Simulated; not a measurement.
# Mode Grüneisen parameters of BeS

BeS (space group F4̄3m, No. 216), a = 4.796 Å. Phonons computed with LDA by density-functional perturbation theory on 4 × 4 × 4 wavevectors.

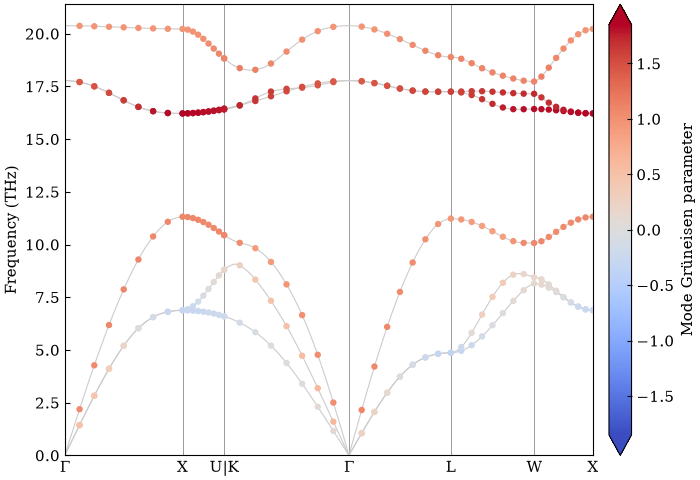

The Grüneisen parameter of a mode, −d ln ω / d ln V, tells how its frequency responds to a change of volume; here it comes from phonons at 98.5 and 101.5 % of the volume. Apart from Γ itself it runs on this path from −0.33 (at L, 4.87 THz) to 1.85 (at X, 16.22 THz). 16 % of the points are negative: these modes stiffen as the crystal expands, and where they dominate, at low temperature, they can make it contract on heating.

Measured cost: 17 s on 4 threads of Arm Neoverse V2, shared host (DFPT phonons, LDA, BeS, 2 atoms, k-mesh 8×8×8, cutoff 420 eV, q-mesh 4×4×4).
